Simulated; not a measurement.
# Pnnm (COD entry) AlH3, size series (48 atoms): cost and accuracy of settings

Aim: see how far forces, energy, pressure and gap of Pnnm (COD entry) AlH3, size series (48 atoms) move when the settings change, and what each change costs. A setting counts as converged where the r.m.s. difference of forces stays under 1 % of the r.m.s. force.

Calculated with an electronic-structure code; Kohn-Sham DFT, PBE, PAW (set soft_2), plane waves.

### Step 1. The starting structure

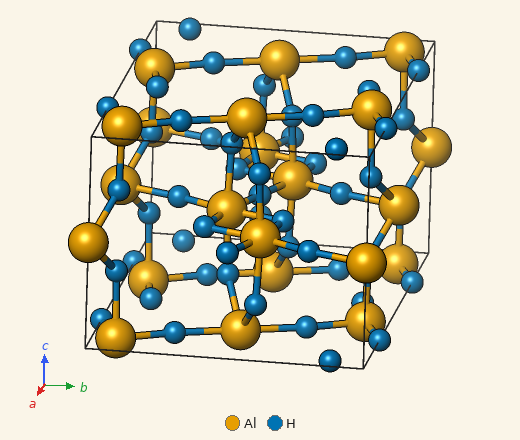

Start, viewed slightly off an axis; aluminium orange, hydrogen blue. Bonds to atoms that aren't drawn are left out. Some periodic images of atoms are drawn too.

The cell holds 48 atoms: 12 Al and 36 H. Its edges and angles: a = 10.761 Å, b = 7.356 Å, c = 5.775 Å, α = 90.0°, β = 90.0°, γ = 90.0°. It derives from AlH3 (Pnnm, COD entry), repeated 2×1×1. Pnnm (COD entry) AlH3 (cell 5.381, 7.356, 5.775, 90, 90, 90), 2 x 1 x 1 conventional cells; ideal positions.

Limits known from the start: The cell is under 6 Å thick along one periodic direction, so every atom has periodic images of itself close by, which move with it.

### Step 2. Plane-wave single point

This run is the reference for what follows, at a cutoff of 420 eV.

The input, input.yaml:

```yaml
crystal:
  lattice:
    - [10.7612, 0.0, 0.0]
    - [0.0, 7.3555, 0.0]
    - [0.0, 0.0, 5.7751]
  atoms:
    - { symbol: Al, position: [0.0, 0.0, 0.5] }
    - { symbol: Al, position: [0.25, 0.5, 0.0] }
    - { symbol: Al, position: [0.39371, 0.08486, 0.0] }
    - { symbol: Al, position: [0.10629, 0.91514, 0.0] }
    - { symbol: Al, position: [0.35629, 0.58486, 0.5] }
    - { symbol: Al, position: [0.14371, 0.41514, 0.5] }
    - { symbol: H, position: [0.0, 0.5, 0.5] }
    - { symbol: H, position: [0.25, 0.0, 0.0] }
    - { symbol: H, position: [0.3811, 0.0777, 0.3088] }
    - { symbol: H, position: [0.1189, 0.9223, 0.3088] }
    - { symbol: H, position: [0.3689, 0.5777, 0.1912] }
    - { symbol: H, position: [0.1311, 0.4223, 0.1912] }
    - { symbol: H, position: [0.1189, 0.9223, 0.6912] }
    - { symbol: H, position: [0.3811, 0.0777, 0.6912] }
    - { symbol: H, position: [0.1311, 0.4223, 0.8088] }
    - { symbol: H, position: [0.3689, 0.5777, 0.8088] }
    - { symbol: H, position: [0.0468, 0.1302, 0.0] }
    - { symbol: H, position: [0.4532, 0.8698, 0.0] }
    - { symbol: H, position: [0.2032, 0.6302, 0.5] }
    - { symbol: H, position: [0.2968, 0.3698, 0.5] }
    - { symbol: H, position: [0.3125, 0.2775, 0.0] }
    - { symbol: H, position: [0.1875, 0.7225, 0.0] }
    - { symbol: H, position: [0.4375, 0.7775, 0.5] }
    - { symbol: H, position: [0.0625, 0.2225, 0.5] }
    - { symbol: Al, position: [0.5, 0.0, 0.5] }
    - { symbol: Al, position: [0.75, 0.5, 0.0] }
    - { symbol: Al, position: [0.89371, 0.08486, 0.0] }
    - { symbol: Al, position: [0.60629, 0.91514, 0.0] }
    - { symbol: Al, position: [0.85629, 0.58486, 0.5] }
    - { symbol: Al, position: [0.64371, 0.41514, 0.5] }
    - { symbol: H, position: [0.5, 0.5, 0.5] }
    - { symbol: H, position: [0.75, 0.0, 0.0] }
    - { symbol: H, position: [0.8811, 0.0777, 0.3088] }
    - { symbol: H, position: [0.6189, 0.9223, 0.3088] }
    - { symbol: H, position: [0.8689, 0.5777, 0.1912] }
    - { symbol: H, position: [0.6311, 0.4223, 0.1912] }
    - { symbol: H, position: [0.6189, 0.9223, 0.6912] }
    - { symbol: H, position: [0.8811, 0.0777, 0.6912] }
    - { symbol: H, position: [0.6311, 0.4223, 0.8088] }
    - { symbol: H, position: [0.8689, 0.5777, 0.8088] }
    - { symbol: H, position: [0.5468, 0.1302, 0.0] }
    - { symbol: H, position: [0.9532, 0.8698, 0.0] }
    - { symbol: H, position: [0.7032, 0.6302, 0.5] }
    - { symbol: H, position: [0.7968, 0.3698, 0.5] }
    - { symbol: H, position: [0.8125, 0.2775, 0.0] }
    - { symbol: H, position: [0.6875, 0.7225, 0.0] }
    - { symbol: H, position: [0.9375, 0.7775, 0.5] }
    - { symbol: H, position: [0.5625, 0.2225, 0.5] }
kpoints:
  mp_grid: { grid: [1, 1, 2] }
hamiltonian:
  xc: pbe
scf:
  occupations: { method: fermi_dirac, width: 0.025 }
output:
  forces: true
  stress: true
  populations: true
  dos:
    method: { smearing: { sigma: 0.08 } }
    de: 0.1
    projected: { site_lists: { Al: [Al], H: [H] } }
  eigenvalues: true
  write_density: true
  write_potential: true
  volumetric_format: npy
```

Run with:

```console
$ dft run input.yaml --threads 4 --pin off --max-ram 8192MiB --backend cpu --events-out ev --progress --plain --runs-dir out
```

Numbers of over 12 decimals in the logs are rounded to 6 here.

The program printed:

```text
Engine: dft, aarch64-unknown-linux-gnu
Pseudopotentials: kind: paw
Pseudopotential: Al, paw, valence charge 3, recommended cutoff 420 eV (normal), Al.paw
Pseudopotential: H, paw, valence charge 1, recommended cutoff 420 eV (normal), H.paw
[... 5 lines on functional and potentials left out ...]
Crystal: 48 atoms, lattice volume = 457.122 Å³
Basis set: ecut = 420 eV, 8933 PW (Γ), exchange–correlation on 144×100×80 points (8 copies of the dense FFT grid, shifted against one another)
Bands: 84, of which v1, the nominal top of the filled ones, is band 36 counted from 1 (35 counted from 0)
Symmetry: 16 space group operations
Space group: Pnnm (ITA 58), of the structure as read, at distance tolerance 7.7e-5 Å
k-points: 2
[... 5 lines on functional and potentials left out ...]
Initial density: superposition of atomic densities (neutral atoms: chi_scale 0, normalization atom), corrected by the library's trained network
Initial wavefunctions: pseudopotential atomic-orbital guess
Functional: x = pbe(κ = 0.804, μ = 0.219515), c = pbe(β = 0.066725)
SCF iter   1: F=—  HF=-7019.067698 eV  |F-HF|=—  |Δ(HF+E_count)|=         —  Δρ=3.84e-3  dr2=1.14e-1  ethr=1.77e-3  ⟨swp⟩=6.0  Hψ=844  notcnv=0  defer=38
preconditioner: auto → Resta (q_TF=auto, 2.005 Å⁻¹)  ε∞=2.8  [insulator: Δε(μ)=3.287 eV  Ē_g=10.988 eV  σ=0.025 eV  W_gap=1.00  n_scr=56 (ndim 8)  ℏωp=14.7 eV  f_vac=0.000  D(μ)=0.00/eV (n_scr^D=0)  ε∞_Penn≈2.8]
SCF iter   2: F=—  HF=-7019.038174 eV  |F-HF|=—  |Δ(HF+E_count)|=   2.95e-2  Δρ=1.61e-3  dr2=1.93e-2  ethr=1.58e-4  ⟨swp⟩=2.0  Hψ=205  notcnv=0  defer=80
SCF iter   3: F=—  HF=-7019.034982 eV  |F-HF|=—  |Δ(HF+E_count)|=   3.19e-3  Δρ=4.19e-4  dr2=7.48e-4  ethr=2.69e-5  ⟨swp⟩=2.0  Hψ=151  notcnv=0  defer=83
SCF iter   4: F=—  HF=-7019.035418 eV  |F-HF|=—  |Δ(HF+E_count)|=   4.36e-4  Δρ=6.27e-5  dr2=2.68e-5  ethr=1.04e-6  ⟨swp⟩=2.5  Hψ=161  notcnv=0  defer=83
SCF iter   5: F=—  HF=-7019.035581 eV  |F-HF|=—  |Δ(HF+E_count)|=   1.63e-4  Δρ=1.52e-5  dr2=1.44e-6  ethr=3.73e-8  ⟨swp⟩=2.0  Hψ=157  notcnv=0  defer=83
SCF iter   6: F=-7019.035584 eV  HF=-7019.035584 eV  |F-HF|=1.04e-7  |Δ(HF+E_count)|=   2.58e-6  Δρ=3.20e-6  dr2=6.54e-8  ethr=1.39e-10  ⟨swp⟩=22.0  Hψ=1597  notcnv=0
SCF 1 converged in 6 iterations: F = -7019.035584 eV  dr2 = 6.54e-8
  greatest PAW one-centre occupation: 0.393 electrons in one spin orbital (limit 2), on the Al atom at site 29 (counted from 0), in its partial waves of l = 0
SCF converged after 6 iterations
Free energy (F): -7019.035584 eV
Harris-Foulkes:  -7019.035584 eV  (|F-HF|=1.04e-7)
Internal energy: -7019.035584 eV  (E = F + TS)
E sigma→0 (E₀):  -7019.035584 eV
Fermi energy:    2.402953 eV
--- Per-component energies (eV) ---
  E_band       = -201.132672
  E_kinetic    = 794.076013
  E_local      = -746.739263  (includes V_loc(G=0)·N_el)
  E_nonlocal   = 168.858434
  E_hartree    = 211.210735
  E_xc         = -806.187370
  E_vxc        = -772.659177  (∫ρ·V_xc dr)
  E_paw        = -5626.583529  (= ΣΔE_a)
  E_vpaw       = -67.043357  (= ΣTr[D̂ρ^β])
  E_aug_tail   = -0.046233  (compensation charges beyond the density's cutoff)
  E_ewald      = -1013.624370
  E_smearing   = -0.000000  (= −TS)
  E_closure    = 0.000000  (closes the sum)
  Σ components = -7019.035584   (vs F -7019.035584, Δ=0.00e0)
--- Forces (eV/Å), atoms counted from 1 ---
  atom   1  Al     0.00000000    -0.00000000     0.00000000
  atom   2  Al    -0.00000000     0.00000000     0.00000000
  atom   3  Al    -0.57725021    -0.03749594     0.00000000
  atom   4  Al     0.57725021     0.03749594     0.00000000
  atom   5  Al     0.57725021    -0.03749594     0.00000000
  atom   6  Al    -0.57725021     0.03749594     0.00000000
  atom   7  H      0.00000000     0.00000000     0.00000000
  atom   8  H      0.00000000     0.00000000     0.00000000
  atom   9  H      0.58316368    -0.14377339    -0.30505724
  atom  10  H     -0.58316368     0.14377339    -0.30505724
  atom  11  H     -0.58316368    -0.14377339     0.30505724
  atom  12  H      0.58316368     0.14377339     0.30505724
  atom  13  H     -0.58316368     0.14377339     0.30505724
  atom  14  H      0.58316368    -0.14377339     0.30505724
[...]
atom  47  H     -0.13373484     0.78278380    -0.00000000
  atom  48  H      0.13373484    -0.78278380    -0.00000000
  max |Σ_I F_I| component: 2.78e-16 eV/Å
--- Stress (GPa, compression-positive) ---
       -0.701482       0.000000       0.000000
       -0.000000       3.320198       0.000000
        0.000000       0.000000      -1.846767
  P = ⅓ Tr σ = 0.2573 GPa (2.573 kbar)
--- Band table (eV) ---
  k-point 0: bands = ["-8.1135", "-7.2223", "-7.2223", "-6.9282", [... 68 levels ...], "10.3189", "10.5205", "10.5205", "10.5633", "10.5633", "10.5798", "10.5798", "10.5867", "10.7348", "11.3470", "11.4178", "11.7166"]
  k-point 1: bands = ["-7.2857", "-7.2857", "-6.5160", "-6.5160", [... 68 levels ...], "9.9798", "9.9798", "10.1177", "10.1177", "10.2262", "10.2262", "11.1306", "11.1306", "11.4386", "11.4386", "12.1820", "12.1820"]
--- Löwdin populations: 48 sites ---
  site symbol       q [e]
     0     Al      2.2712
     1     Al      2.2712
     2     Al      2.2891
[...]
47      H      1.2589
  spilling = 0.012287 (of n_electrons = 72.000000)
```

Wall time 2 s (4 threads of Arm Neoverse V1, shared host); peak memory 0.67 GiB; 7.5 s of CPU time.

In the SCF lines HF is the Harris–Foulkes energy and dr2 the Hartree energy of the density residual, in eV; the loop may stop once dr2 is under the threshold and the program's other checks hold. Hψ counts applications of the Hamiltonian.

Read from the output:

- free energy: -7019.0356 eV
- free energy per atom: -146.2299 eV/atom
- SCF cycles: 6
- pressure: 0.2573 GPa
- r.m.s. force component: 0.3672 eV/Å
- longest force: 0.7941 eV/Å
- Fermi energy: 2.403 eV
- gap (highest filled to lowest empty level): 3.243 eV
- spilling of the projection: 0.01229

The r.m.s. force component of 0.37 eV/Å and the pressure of 0.26 GPa set the scale for the differences below.

### Step 3. Γ point alone

Γ alone is the cheapest sampling; it is sound only if the cell is large enough.

input.yaml, the sections that differ from step 2:

```yaml
kpoints:
  mp_grid: { grid: [1, 1, 1] }
output:
  forces: true
  stress: true
  populations: intrinsic
  dos:
    method: { smearing: { sigma: 0.15 } }
    de: 0.1
    projected: { site_lists: { Al: [Al], H: [H] } }
  eigenvalues: true
# crystal, hamiltonian, scf: as in step 2
```

The program printed:

```text
[...]
Crystal: 48 atoms, lattice volume = 457.122 Å³
Basis set: ecut = 420 eV, 8933 PW (Γ), exchange–correlation on 144×100×80 points (8 copies of the dense FFT grid, shifted against one another)
Bands: 84, of which v1, the nominal top of the filled ones, is band 36 counted from 1 (35 counted from 0)
Symmetry: 16 space group operations
[...]
k-points: 1
[...]
SCF iter   1: F=—  HF=-7021.575242 eV  |F-HF|=—  |Δ(HF+E_count)|=         —  Δρ=4.81e-3  dr2=1.11e-1  ethr=1.77e-3  ⟨swp⟩=6.0  Hψ=424  notcnv=0  defer=21
[...]
SCF iter   6: F=-7021.556251 eV  HF=-7021.556251 eV  |F-HF|=1.05e-7  |Δ(HF+E_count)|=   1.73e-6  Δρ=2.69e-6  dr2=5.57e-8  ethr=1.39e-10  ⟨swp⟩=16.0  Hψ=719  notcnv=0
SCF 1 converged in 6 iterations: F = -7021.556251 eV  dr2 = 5.57e-8
[...]
SCF converged after 6 iterations
Free energy (F): -7021.556251 eV
[...]
Internal energy: -7021.556251 eV  (E = F + TS)
E sigma→0 (E₀):  -7021.556251 eV
Fermi energy:    2.319109 eV
[...]
--- Forces (eV/Å), atoms counted from 1 ---
  atom   1  Al    -0.00000000     0.00000000     0.00000000
  atom   2  Al     0.00000000    -0.00000000     0.00000000
  atom   3  Al    -0.49574133     0.13080893    -0.00000000
  atom   4  Al     0.49574133    -0.13080893    -0.00000000
  atom   5  Al     0.49574133     0.13080893     0.00000000
  atom   6  Al    -0.49574133    -0.13080893     0.00000000
  atom   7  H      0.00000000    -0.00000000     0.00000000
  atom   8  H     -0.00000000     0.00000000    -0.00000000
  atom   9  H      0.49846832    -0.13415521    -0.09502268
  atom  10  H     -0.49846832     0.13415521    -0.09502268
  atom  11  H     -0.49846832    -0.13415521     0.09502268
  atom  12  H      0.49846832     0.13415521     0.09502268
  atom  13  H     -0.49846832     0.13415521     0.09502268
  atom  14  H      0.49846832    -0.13415521     0.09502268
[...]
atom  47  H     -0.37166044     0.41241264     0.00000000
  atom  48  H      0.37166044    -0.41241264     0.00000000
  max |Σ_I F_I| component: 2.22e-16 eV/Å
--- Stress (GPa, compression-positive) ---
       -2.482541       0.000000       0.000000
        0.000000       4.013923       0.000000
        0.000000       0.000000      -2.674005
  P = ⅓ Tr σ = -0.3809 GPa (-3.809 kbar)
--- Band table (eV) ---
[...]
--- intrinsic populations: 48 sites ---
  site symbol       q [e]
     0     Al      2.3353
     1     Al      2.3353
     2     Al      2.3564
[...]
47      H      1.2649
  spilling = 0.000000 (of n_electrons = 72.000000)
```

Run time: 1.3 s. Hardware: 4 threads; peak memory 0.43 GiB.

Forces differ from the reference by 136 meV/Å r.m.s., 37 % of their size, far over a tolerance of 1 %; the energy by -53 meV/atom, the pressure by -0.64 GPa and the gap by +0.14 eV. The setting is coarser than the default on purpose.

### Step 4. Spin polarised

Spin is switched on, but no starting moments are typed.

input.yaml, the sections that differ from step 3:

```yaml
kpoints:
  mp_grid: { grid: [1, 1, 2] }
scf:
  occupations: { method: fermi_dirac, width: 0.025 }
  lower_state_search: "off"
output:
  forces: true
  stress: true
  populations: true
  dos:
    method: { smearing: { sigma: 0.08 } }
    de: 0.1
    projected: { site_lists: { Al: [Al], H: [H] } }
  eigenvalues: true
magnetization:
  spin_polarized: true
# crystal, hamiltonian: as in step 3
```

The program printed:

```text
[...]
Crystal: 48 atoms, lattice volume = 457.122 Å³
Basis set: ecut = 420 eV, 8933 PW (Γ), exchange–correlation on 144×100×80 points (8 copies of the dense FFT grid, shifted against one another)
Bands: 84, of which v1, the nominal top of the filled ones, is band 36 counted from 1 (35 counted from 0)
Symmetry: 16 space group operations
[...]
k-points: 2
[...]
SCF iter   1: F=—  HF=-7027.786859 eV  |F-HF|=—  |Δ(HF+E_count)|=         —  Δρ=4.32e-2 (↑4.32e-2 ↓4.32e-2)  dr2=2.77e1  dr2_m=0.00e0  M=0.000 μB ∫|m|=0.000 μB  β_m=0.30  ethr=3.10e-3  ⟨swp⟩=6.0  Hψ=822  notcnv=0  defer=29
[...]
spin=Collinear: Resta preconditioning applied to the charge; magnetization (m = ρ↑ − ρ↓) channel mixes plain (no charge-response kernel on spin).
SCF iter   2: F=—  HF=-7023.261927 eV  |F-HF|=—  |Δ(HF+E_count)|=    4.52e0  Δρ=2.95e-2 (↑2.95e-2 ↓2.95e-2)  dr2=1.35e1  dr2_m=0.00e0  M=0.000 μB ∫|m|=0.000 μB  β_m=0.64  ethr=3.10e-3  ⟨swp⟩=3.0  Hψ=269  notcnv=0  defer=72
SCF iter   3: F=—  HF=-7018.918460 eV  |F-HF|=—  |Δ(HF+E_count)|=    4.34e0  Δρ=2.45e-3 (↑2.44e-3 ↓2.45e-3)  dr2=7.50e-2  dr2_m=8.11e-6  M=0.022 μB ∫|m|=0.022 μB  ethr=3.10e-3  ⟨swp⟩=2.0  Hψ=162  notcnv=0  defer=72
[...]
SCF iter   8: F=—  HF=-7019.035580 eV  |F-HF|=—  |Δ(HF+E_count)|=   3.96e-4  Δρ=1.15e-5 (↑1.15e-5 ↓1.15e-5)  dr2=1.87e-6  dr2_m=0.00e0  M=0.000 μB ∫|m|=0.000 μB  β_m=0.93  ethr=7.86e-8  ⟨swp⟩=2.0  Hψ=157  notcnv=0  defer=83
SCF iter   9: F=-7019.035584 eV  HF=-7019.035584 eV  |F-HF|=1.65e-7  |Δ(HF+E_count)|=   3.63e-6  Δρ=2.02e-6 (↑2.02e-6 ↓2.02e-6)  dr2=9.54e-8  dr2_m=0.00e0  M=0.000 μB ∫|m|=0.000 μB  ethr=1.39e-10  ⟨swp⟩=14.5  Hψ=1331  notcnv=0
SCF 1 converged in 9 iterations: F = -7019.035584 eV  dr2 = 9.54e-8
[...]
SCF converged after 9 iterations
Magnetization: 0.0000 μB (36.0000 up, 36.0000 down)
Absolute magnetization: 0.0000 μB (∫|ρ↑−ρ↓|)
[...]
Per-site moments (μB) at R_I (Å): [(0.0, 0.729882), (0.0, 0.729882), (0.0, 0.686725), (0.0, 0.686725), (0.0, 0.686725), (0.0, 0.686725), (0.0, 0.687929), (0.0, 0.687929), [...]
Free energy (F): -7019.035584 eV
[...]
Internal energy: -7019.035584 eV  (E = F + TS)
E sigma→0 (E₀):  -7019.035584 eV
Fermi energy:    2.402996 eV
[...]
Σ components = -7019.035584   (vs F -7019.035584, Δ=0.00e0)
--- Forces (eV/Å), atoms counted from 1 ---
  atom   1  Al     0.00000000    -0.00000000    -0.00000000
  atom   2  Al     0.00000000     0.00000000     0.00000000
  atom   3  Al    -0.57725786    -0.03750187    -0.00000000
  atom   4  Al     0.57725786     0.03750187     0.00000000
[...]
atom  48  H      0.13369036    -0.78284958    -0.00000000
  max |Σ_I F_I| component: 2.78e-16 eV/Å
--- Stress (GPa, compression-positive) ---
       -0.701450       0.000000       0.000000
       -0.000000       3.320164       0.000000
        0.000000       0.000000      -1.846469
  P = ⅓ Tr σ = 0.2574 GPa (2.574 kbar)
--- Band table (eV) ---
[...]
--- Löwdin populations: 48 sites ---
  site symbol       q [e]    m [muB]
     0     Al      2.2712     0.0000
     1     Al      2.2712     0.0000
     2     Al      2.2891     0.0000
[...]
47      H      1.2589     0.0000
  spilling = 0.012287 (of n_electrons = 72.000000)
```

The job ended after 2.7 s (4 threads; peak memory 0.88 GiB).

The program notes that spin was on with no starting moments and the stability of the SCF solution was not settled.

Keys that differ from the reference: magnetization.spin_polarized = true and scf.lower_state_search = "off".

Forces differ from the reference by 0.034 meV/Å r.m.s., 0.0091 % of their size. The run ended on the unpolarised solution; from a start without moments that doesn't show that none is preferred.

Read from the output:

| Item | Value |
| --- | --- |
| free energy | -7019.0356 eV |
| free energy per atom | -146.2299 eV/atom |
| SCF cycles | 9 |
| pressure | 0.2574 GPa |
| r.m.s. force component | 0.3672 eV/Å |
| longest force | 0.7942 eV/Å |
| Fermi energy | 2.403 eV |
| gap (highest filled to lowest empty level) | 3.243 eV |
| spilling of the projection | 0.01229 |

Length of the force by element:

| element | coordination | atoms | mean length of the force (eV/Å) | spread | least | most |
| --- | --- | --- | --- | --- | --- | --- |
| Al | all | 12 | 0.386 | 0.273 | 0 | 0.579 |
| H | all | 36 | 0.641 | 0.232 | 0 | 0.794 |

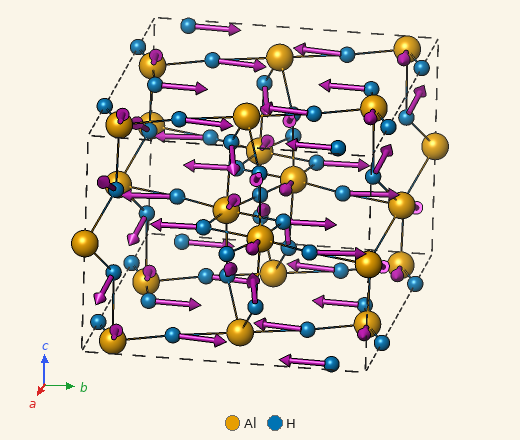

Forces as arrows; the longest in the cell is 0.794 eV/Å. Bonds to atoms that aren't drawn are left out. Some periodic images of atoms are drawn too.

Löwdin charges by element (they lack the spilled electrons, 0.018 e an atom on average):

| element | coordination | atoms | mean charge (e) | spread | least | most |
| --- | --- | --- | --- | --- | --- | --- |
| Al | all | 12 | 0.717 | 0.0084 | 0.711 | 0.729 |
| H | all | 36 | -0.214 | 0.0334 | -0.267 | -0.189 |

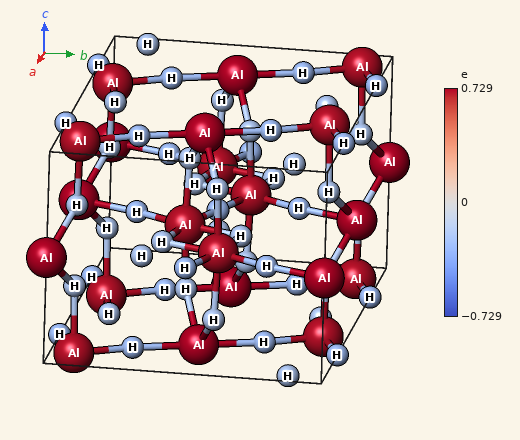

Atoms coloured by Löwdin charge. Bonds to atoms that aren't drawn are left out. Some periodic images of atoms are drawn too.

Density of states as counts of states in windows of 1 eV (from the Fermi level), total and the larger projections:

| from (eV) | to (eV) | total up | total down | H s | Al p | Al s |
| --- | --- | --- | --- | --- | --- | --- |
| -10 | -9 | 2.7 | 2.7 | 2.6 | 0.9 | 1.8 |
| -9 | -8 | 1.8 | 1.8 | 1.7 | 0.9 | 1.0 |
| -8 | -7 | 2.9 | 2.9 | 2.9 | 1.3 | 1.5 |
| -7 | -6 | 3.3 | 3.3 | 3.5 | 1.5 | 1.6 |
| -6 | -5 | 7.4 | 7.4 | 7.7 | 6.2 | 0.6 |
| -5 | -4 | 4.5 | 4.5 | 5.0 | 3.6 | 0.2 |
| -4 | -3 | 5.4 | 5.4 | 7.5 | 2.9 | 0.3 |
| -3 | -2 | 5.6 | 5.6 | 8.6 | 2.1 | 0.3 |
| -2 | -1 | 2.0 | 2.0 | 3.8 | 0.1 | 0.0 |
| -1 | 1 | 0.0 | 0.0 | 0.0 | 0.0 | 0.0 |
| 1 | 2 | 2.0 | 2.0 | 0.3 | 1.2 | 2.3 |
| 2 | 3 | 1.8 | 1.8 | 0.7 | 1.2 | 1.5 |
| 3 | 4 | 8.1 | 8.1 | 2.2 | 5.7 | 3.6 |
| 4 | 5 | 7.6 | 7.6 | 1.6 | 8.9 | 1.7 |

The curve was stored every 0.100 eV, coarse against its broadening of 0.08 eV, so these counts are rough.

Between -11 and -10 eV lie 1 more states.

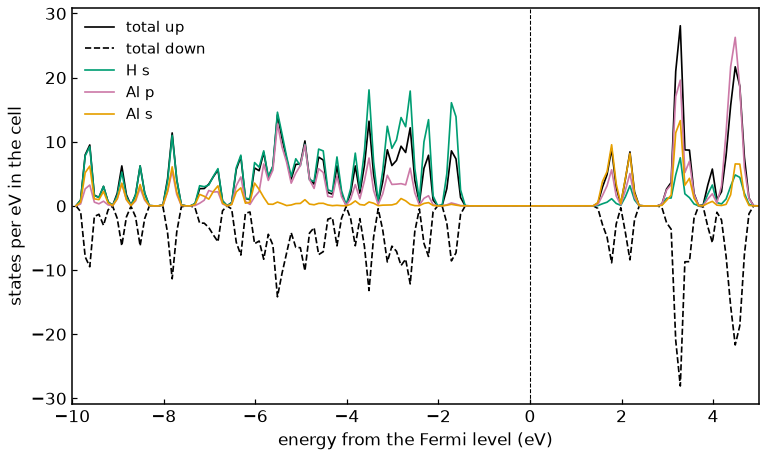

Total and projected density of states, with the broadening of the input. Down spins are drawn downwards.

The levels nearest the highest filled one (over half full), pooled over k-points and spins:

| level less the highest filled one (eV) | occupation |
| --- | --- |
| -0.102 | 1 |
| -0.102 | 1 |
| 0 | 1 |
| 0 | 1 |
| 0 | 1 |
| 0 | 1 |
| 3.24 | 0 |
| 3.24 | 0 |
| 3.40 | 0 |
| 3.40 | 0 |
| 3.40 | 0 |
| 3.40 | 0 |

(Part 1 of 3 ends here.)

[Logs are printed without paths, hosts, clocks, repeated set-up lines and the standing remarks that a program may print on its own settings, such as how far it seeks lower states.]

[Hosts, paths, dates, database ids (printed as entryN), source tags and the programs' standing remarks are cut or masked in the printed files.]
